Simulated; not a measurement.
## Zr: single-point calculation

Zr (Im-3m, 1 atom in the cell), computed with DFT, PBE, PAW with the program's default frozen-core files, fully relativistic files with spin-orbit coupling.

The structure derives from an entry of the Crystallography Open Database. It belongs to a series of runs on one base structure; here: spin-orbit coupling on, PAW files. Figures and captions count atoms from 1; the log counts them from 0 in places.

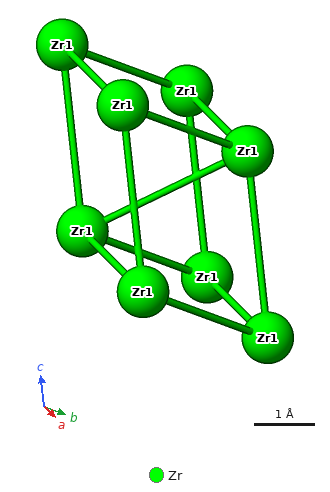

Figure 1. The structure as given in the input (ball-and-stick view of the cell of the calculation, seen slightly off an axis; atoms are numbered from 1 in the order of the input).

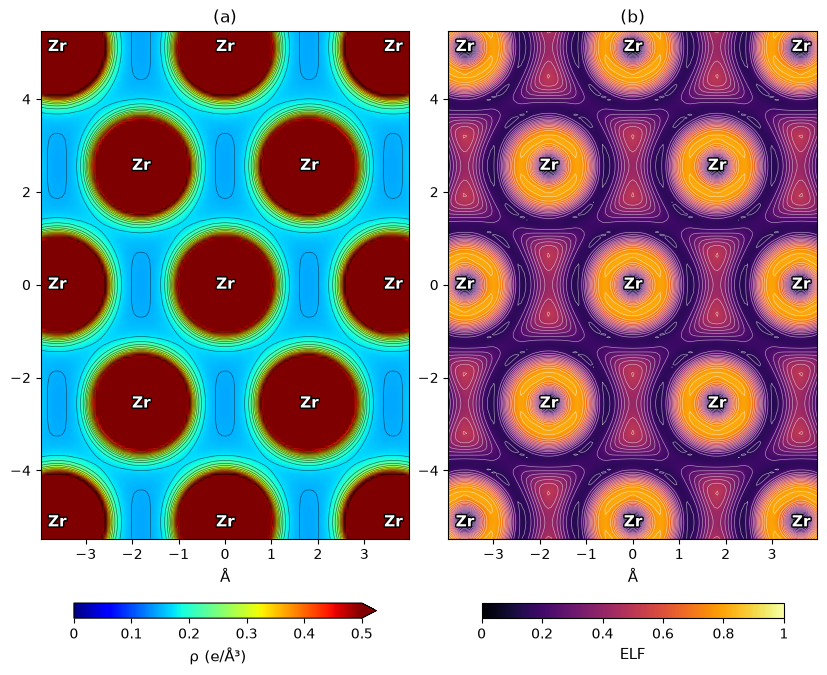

Figure 2. (a) valence electron density; (b) ELF on the (011) plane of the conventional cell. The section cuts through Zr sites. Zr–Zr (3.14 Å): ρ is about 0.17 e/Å³ halfway; the ELF is about 0.20 at the midpoint (no shared electron pair). Away from the nuclei the density in this plane falls to 0.15 e/Å³ at its lowest. The strong features right at Zr lie inside the PAW spheres (semicore, d or f shells) and say nothing about bonding. The fields are those of the smooth PAW valence density.

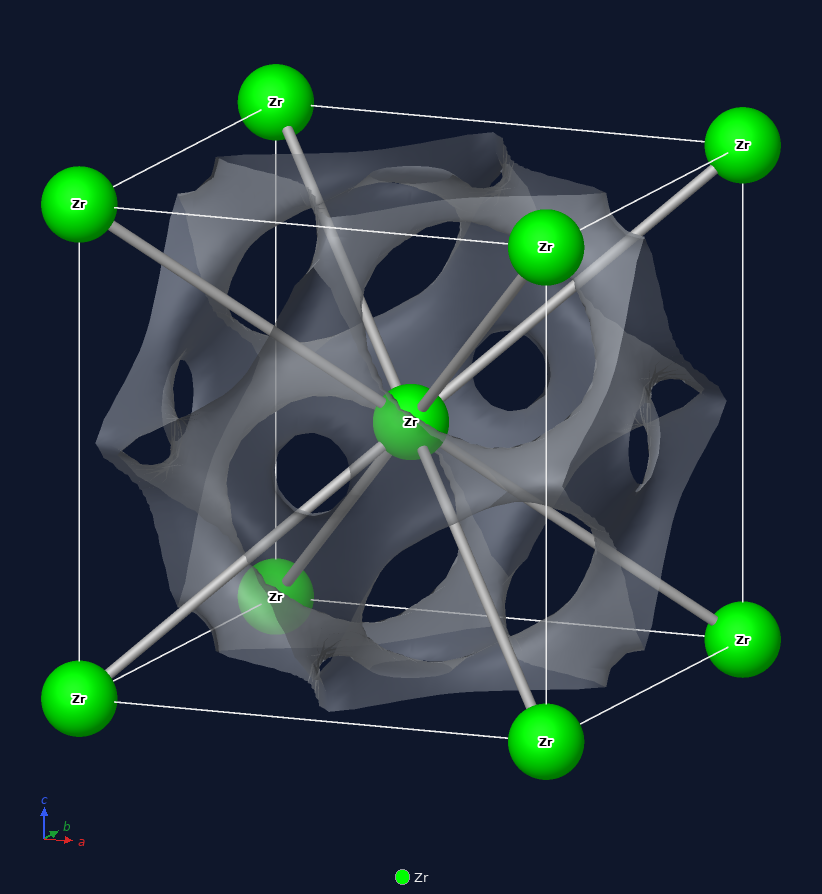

Figure 3. Isosurface of the ELF at 0.45 (grey), seen slightly off an axis. Core shells and regions of very low density are left out. Sticks mark near contacts. The outline is the cell set on symmetry axes. Along the contacts the grid gives the following. Zr–Zr (3.14 Å): the ELF is about 0.20 at the midpoint (no localised pair between them).

The input that produced these results follows, with the program's output.

## Input
```yaml
crystal:
  lattice:
    - [-1.81, 1.81, 1.81]
    - [1.81, -1.81, 1.81]
    - [1.81, 1.81, -1.81]
  atoms:
    - { symbol: Zr, position: [0.0, 0.0, 0.0] }
kpoints:
  mp_grid: { grid: [16, 16, 16] }
  band_path:
    path:
      - [0.0, 0.0, 0.0]
      - [0.5, -0.5, 0.5]
      - [0.0, 0.0, 0.5]
      - [0.0, 0.0, 0.0]
      - [0.25, 0.25, 0.25]
      - [0.5, -0.5, 0.5]
      - [0.25, 0.25, 0.25]
      - [0.0, 0.0, 0.5]
    npoints: 5
scf:
  occupations: { method: fermi_dirac, width: 0.03 }
hamiltonian:
  xc: pbe
  pseudopotentials: { kind: paw_fr }
output:
  forces: true
  stress: true
  eigenvalues: true
  efg: { contact_densities: true }
  write_density: true
  write_potential: true
  elf: true
  volumetric_format: npy
magnetization:
  noncollinear: true
  spin_orbit: true
```

Run as:
```bash
dft run input.yaml --threads 1 --pin off --max-ram 2048MiB --backend cpu --events-out ev --progress --plain --runs-dir out
```

## Output
```
Engine: dft, aarch64-unknown-linux-gnu
Pseudopotentials: kind: paw_fr
Pseudopotential: Zr, paw_fr, valence charge 12, recommended cutoff 420 eV (normal), Zr.paw#standard-fr
Functional definition: PBE
  parameter kappa = 0.804
  parameter beta = 0.06672455060314922
  exchange = pbe_x(kappa = kappa, mu = beta*pi^2/3)
  correlation = pbe_c(beta = beta)
non-collinear run that drives no moment, with spin-orbit: no starting moment large enough to seed its density (crystal.atoms[].spin), no starting occupations that ask for one, no magnetisation constraint and no magnetic field, so the semilocal B_xc is pinned to zero
Crystal: 1 atoms, lattice volume = 23.719 Å³
Basis set: ecut = 420 eV, 459 PW (Γ), exchange–correlation on 48×48×48 points (8 copies of the dense FFT grid, shifted against one another)
Bands: 20, of which v1, the nominal top of the filled ones, is band 12 counted from 1 (11 counted from 0)
Symmetry: 48 space group operations + 48 with time reversal
Magnetic group: BNS 229.141 (UNI 1643), of the structure as read, at distance tolerance 2.9e-5 Å
k-points: 145 of 4096
Projection manifold: j_resolved (fully-relativistic pseudo-atomic orbitals)
Non-local potential: Zr, projectors of the file, l = 0: 3, l = 1: 4, l = 2: 4, l = 3: 4
PAW form: soft (Blöchl's): semilocal exchange-correlation on the pseudo side does not see the compensation charge
PAW one-centre angular grid: Zr, 590 points (default); XC on 64 Gauss nodes
Initial density: superposition of atomic densities (chi_scale 0.1, normalization cell)
Initial wavefunctions: pseudopotential atomic-orbital guess
Functional: x = pbe(κ = 0.804, μ = 0.2195149727645171), c = pbe(β = 0.06672455060314922)
SCF iter   1: F=—  HF=-4184.672775 eV  |F-HF|=—  |Δ(HF+E_count)|=         —  Δρ=2.35e-2  dr2=1.88e-1  dr2_m=0.00e0 (ungated)  ethr=3.10e-3  |M|=0.00e0 ∫|m|=0.00e0 μB  |m|>n=0.0e0 m-floor=0.0e0 τ_xc=0.0e0  β_m=0.30  ⟨swp⟩=7.3  Hψ=8103  notcnv=0
preconditioner: auto → none  [metal: Δε(μ)=0.006 eV  Ē_g=4.988 eV  σ=0.030 eV  W_gap=0.05  n_scr=0 (ndim 8)  ℏωp=15.2 eV  f_vac=0.000  D(μ)=1.94/eV (n_scr^D=18)]
SCF iter   2: F=—  HF=-4184.614061 eV  |F-HF|=—  |Δ(HF+E_count)|=   5.87e-2  Δρ=1.23e-2  dr2=4.90e-2  dr2_m=0.00e0 (ungated)  ethr=1.57e-3  |M|=0.00e0 ∫|m|=0.00e0 μB  |m|>n=0.0e0 m-floor=0.0e0 τ_xc=0.0e0  β_m=0.45  ⟨swp⟩=2.0  Hψ=2408  notcnv=0  defer=340
SCF iter   3: F=—  HF=-4184.598602 eV  |F-HF|=—  |Δ(HF+E_count)|=   1.55e-2  Δρ=3.11e-3  dr2=9.57e-4  dr2_m=0.00e0 (ungated)  ethr=4.08e-4  |M|=0.00e0 ∫|m|=0.00e0 μB  |m|>n=0.0e0 m-floor=0.0e0 τ_xc=0.0e0  β_m=0.69  ⟨swp⟩=2.4  Hψ=2387  notcnv=0  defer=342
SCF iter   4: F=—  HF=-4184.598715 eV  |F-HF|=—  |Δ(HF+E_count)|=   1.13e-4  Δρ=7.85e-4  dr2=2.08e-4  dr2_m=0.00e0 (ungated)  ethr=7.98e-6  |M|=0.00e0 ∫|m|=0.00e0 μB  |m|>n=0.0e0 m-floor=0.0e0 τ_xc=0.0e0  β_m=0.68  ⟨swp⟩=2.0  Hψ=2564  notcnv=0  defer=342
SCF iter   5: F=—  HF=-4184.598638 eV  |F-HF|=—  |Δ(HF+E_count)|=   7.75e-5  Δρ=5.92e-5  dr2=7.50e-7  dr2_m=0.00e0 (ungated)  ethr=1.73e-6  |M|=0.00e0 ∫|m|=0.00e0 μB  |m|>n=0.0e0 m-floor=0.0e0 τ_xc=0.0e0  β_m=0.84  ⟨swp⟩=2.7  Hψ=2105  notcnv=0  defer=342
SCF iter   6: F=—  HF=-4184.598638 eV  |F-HF|=—  |Δ(HF+E_count)|=   9.30e-9  Δρ=6.72e-6  dr2=1.49e-8  dr2_m=0.00e0 (ungated)  ethr=8.33e-10  |M|=0.00e0 ∫|m|=0.00e0 μB  |m|>n=0.0e0 m-floor=0.0e0 τ_xc=0.0e0  β_m=0.82  ⟨swp⟩=11.2  Hψ=9522  notcnv=0
SCF iter   7: F=-4184.598638 eV  HF=-4184.598638 eV  |F-HF|=3.00e-11  |Δ(HF+E_count)|=   5.22e-9  Δρ=4.66e-7  dr2=4.92e-11  dr2_m=0.00e0 (ungated)  ethr=1.24e-10  |M|=0.00e0 ∫|m|=0.00e0 μB  |m|>n=0.0e0 m-floor=0.0e0 τ_xc=0.0e0  ⟨swp⟩=4.0  Hψ=6330  notcnv=0
SCF 1 converged in 7 iterations: F = -4184.598638 eV  dr2 = 4.92e-11
  greatest PAW one-centre occupation: 0.996 electrons in one spin orbital (limit 2), on the Zr atom at site 0 (counted from 0), in its partial waves of l = 0
NSCF: frozen V_eff on 36 k-points
SCF converged after 7 iterations
Magnetization: |M| = 0.0000 μB,  M = (+0.0000, +0.0000, +0.0000) μB
Absolute magnetization: 0.0000 μB (∫|m|)
  site 0: m = (+0.0000, +0.0000, +0.0000) μB, |m| = 0.0000 μB  (R = 1.29 Å)
Free energy (F): -4184.598638 eV
Harris-Foulkes:  -4184.598638 eV  (|F-HF|=3.00e-11)
Internal energy: -4184.592328 eV  (E = F + TS)
E sigma→0 (E₀):  -4184.595483 eV
Entropy (-TS):   -0.006310 eV (-6.310 meV/atom)
Fermi energy:    13.426853 eV
--- Per-component energies (eV) ---
  E_band       = -100.237156
  E_kinetic    = 332.101186
  E_local      = -636.049172  (includes V_loc(G=0)·N_el)
  E_nonlocal   = 80.845376
  E_hartree    = 196.921413
  E_xc         = -161.116006
  E_vxc        = -190.223354  (∫ρ·V_xc dr)
  E_paw        = -2955.012182  (= ΣΔE_a)
  E_vpaw       = -80.754220  (= ΣTr[D̂ρ^β])
  E_aug_tail   = 0.000025  (compensation charges beyond the density's cutoff)
  E_ewald      = -1042.282969
  E_smearing   = -0.006310  (= −TS)
  E_closure    = 0.000000  (closes the sum)
  Σ components = -4184.598638   (vs F -4184.598638, Δ=0.00e0)
--- Forces (eV/Å), atoms counted from 1 ---
  atom   1  Zr    -0.00000000     0.00000000     0.00000000
  max |Σ_I F_I| component: 8.68e-30 eV/Å
--- Stress (GPa, compression-positive) ---
       -3.150082       0.000000       0.000000
        0.000000      -3.150082       0.000000
       -0.000000       0.000000      -3.150082
  P = ⅓ Tr σ = -3.1501 GPa (-31.501 kbar)
--- PAW observables at the nuclei: V_zz in 10²¹ V/m², potentials from the cell's mean, atoms counted from 1 ---
  atom   1  Zr V_zz =    -0.000000   η = 0.0000   by run symmetry: forbidden
            electrostatic potential = -5929.739697 V   contact ρ = 491232.657173 e/Å³
--- Band table (eV; the first three rows and the last of 145) ---
  k-point 0: bands = ["-35.0853", "-35.0853", "-13.8770", "-13.8770", "-12.0613", "-12.0613", "-12.0613", "-12.0613", "8.0955", "8.0955", "14.5086", "14.5086", "14.5086", "14.5086", "14.5914", "14.5914", "16.9604", "16.9604", "16.9604", "16.9604"]
  k-point 1: bands = ["-35.0801", "-35.0801", "-13.8914", "-13.8914", "-12.0900", "-12.0900", "-12.0669", "-12.0669", "8.2260", "8.2260", "14.4389", "14.4389", "14.5082", "14.5082", "14.6721", "14.6721", "16.8251", "16.8251", "16.9596", "16.9596"]
  k-point 2: bands = ["-35.0650", "-35.0650", "-13.9333", "-13.9333", "-12.1698", "-12.1698", "-12.0826", "-12.0826", "8.6007", "8.6007", "14.2121", "14.2121", "14.3861", "14.3861", "15.0362", "15.0362", "16.5673", "16.5673", "16.9665", "16.9665"]
  k-point 144: bands = ["-34.8449", "-34.8449", "-14.4380", "-14.4380", "-12.7221", "-12.7221", "-12.7221", "-12.7221", "10.9693", "10.9693", "10.9693", "10.9693", "18.8961", "18.8961", "18.8961", "18.8961", "19.0219", "19.0219", "20.3584", "20.3584"]
```

## File rho_z.tsv
```
# z_ang	rho[e/angstrom^3]	m_x[e/angstrom^3]	m_y[e/angstrom^3]	m_z[e/angstrom^3]	m_norm[e/angstrom^3]
# format = dft-planar-average/11
# lattice	-1.810000000	1.810000000	1.810000000
# lattice	1.810000000	-1.810000000	1.810000000
# lattice	1.810000000	1.810000000	-1.810000000
# sites	1
# site	40	0.000000000	0.000000000	0.000000000
0.000000	9.315557e-1	0.000000e0	0.000000e0	0.000000e0	0.000000e0
0.130625	9.210283e-1	0.000000e0	0.000000e0	0.000000e0	0.000000e0
0.261251	8.843930e-1	0.000000e0	0.000000e0	0.000000e0	0.000000e0
0.391876	8.127764e-1	0.000000e0	0.000000e0	0.000000e0	0.000000e0
0.522502	7.056641e-1	0.000000e0	0.000000e0	0.000000e0	0.000000e0
0.653127	5.767534e-1	0.000000e0	0.000000e0	0.000000e0	0.000000e0
0.783753	4.484274e-1	0.000000e0	0.000000e0	0.000000e0	0.000000e0
0.914378	3.404373e-1	0.000000e0	0.000000e0	0.000000e0	0.000000e0
1.045004	2.622231e-1	0.000000e0	0.000000e0	0.000000e0	0.000000e0
1.175629	2.127838e-1	0.000000e0	0.000000e0	0.000000e0	0.000000e0
1.306255	1.851718e-1	0.000000e0	0.000000e0	0.000000e0	0.000000e0
1.436880	1.717665e-1	0.000000e0	0.000000e0	0.000000e0	0.000000e0
1.567506	1.677768e-1	0.000000e0	0.000000e0	0.000000e0	0.000000e0
1.698131	1.717665e-1	0.000000e0	0.000000e0	0.000000e0	0.000000e0
1.828757	1.851718e-1	0.000000e0	0.000000e0	0.000000e0	0.000000e0
1.959382	2.127838e-1	0.000000e0	0.000000e0	0.000000e0	0.000000e0
2.090008	2.622231e-1	0.000000e0	0.000000e0	0.000000e0	0.000000e0
2.220633	3.404373e-1	0.000000e0	0.000000e0	0.000000e0	0.000000e0
2.351259	4.484274e-1	0.000000e0	0.000000e0	0.000000e0	0.000000e0
2.481884	5.767534e-1	0.000000e0	0.000000e0	0.000000e0	0.000000e0
2.612510	7.056641e-1	0.000000e0	0.000000e0	0.000000e0	0.000000e0
2.743135	8.127764e-1	0.000000e0	0.000000e0	0.000000e0	0.000000e0
2.873761	8.843930e-1	0.000000e0	0.000000e0	0.000000e0	0.000000e0
3.004386	9.210283e-1	0.000000e0	0.000000e0	0.000000e0	0.000000e0
```

## File v_z.tsv
```
# z_ang	v_es[eV]	v_tot[eV]	b_x[eV]	b_y[eV]	b_z[eV]
# format = dft-planar-average/11
# xc	pbe
# density_cutoff_ev	1680
# datasets	Zr=:simpson_from_first_knot:soft
# lattice	-1.810000000	1.810000000	1.810000000
# lattice	1.810000000	-1.810000000	1.810000000
# lattice	1.810000000	1.810000000	-1.810000000
# sites	1
# site	40	0.000000000	0.000000000	0.000000000
0.000000	-3.782788e0	-1.693005e1	0.000000e0	0.000000e0	0.000000e0
0.130625	-3.426080e0	-1.651024e1	0.000000e0	0.000000e0	0.000000e0
0.261251	-2.386379e0	-1.527683e1	0.000000e0	0.000000e0	0.000000e0
0.391876	-7.462820e-1	-1.330618e1	0.000000e0	0.000000e0	0.000000e0
0.522502	1.365730e0	-1.073528e1	0.000000e0	0.000000e0	0.000000e0
0.653127	3.771777e0	-7.772501e0	0.000000e0	0.000000e0	0.000000e0
0.783753	6.238766e0	-4.698244e0	0.000000e0	0.000000e0	0.000000e0
0.914378	8.508890e0	-1.830691e0	0.000000e0	0.000000e0	0.000000e0
1.045004	1.036030e1	5.467573e-1	0.000000e0	0.000000e0	0.000000e0
1.175629	1.171217e1	2.305334e0	0.000000e0	0.000000e0	0.000000e0
1.306255	1.262381e1	3.473158e0	0.000000e0	0.000000e0	0.000000e0
1.436880	1.315224e1	4.114114e0	0.000000e0	0.000000e0	0.000000e0
1.567506	1.332563e1	4.312439e0	0.000000e0	0.000000e0	0.000000e0
1.698131	1.315224e1	4.114114e0	0.000000e0	0.000000e0	0.000000e0
1.828757	1.262381e1	3.473158e0	0.000000e0	0.000000e0	0.000000e0
1.959382	1.171217e1	2.305334e0	0.000000e0	0.000000e0	0.000000e0
2.090008	1.036030e1	5.467573e-1	0.000000e0	0.000000e0	0.000000e0
2.220633	8.508890e0	-1.830691e0	0.000000e0	0.000000e0	0.000000e0
2.351259	6.238766e0	-4.698244e0	0.000000e0	0.000000e0	0.000000e0
2.481884	3.771777e0	-7.772501e0	0.000000e0	0.000000e0	0.000000e0
2.612510	1.365730e0	-1.073528e1	0.000000e0	0.000000e0	0.000000e0
2.743135	-7.462820e-1	-1.330618e1	0.000000e0	0.000000e0	0.000000e0
2.873761	-2.386379e0	-1.527683e1	0.000000e0	0.000000e0	0.000000e0
3.004386	-3.426080e0	-1.651024e1	0.000000e0	0.000000e0	0.000000e0
```

## Results in brief

| quantity | value |
| --- | --- |
| outcome | converged |
| space group (tolerance 0.01 Å) | Im-3m (229) |
| electrons treated | 12 |
| free energy | −4184.5986 eV |
| Fermi energy | 13.427 eV |
| net moment of the cell | 0.00 μB |
| integrated absolute moment | 0.00 μB |
| pressure | −3.15 GPa |
| field gradient V_zz (10²¹ V/m²) | zero at all sites |
| largest force (length of the vector) | under 0.001 eV/Å |
| hardware | 1 thread of Arm Neoverse V2, 24 GiB of memory available, shared host |
| wall time | 20 s |
| peak memory | 0.52 GiB |
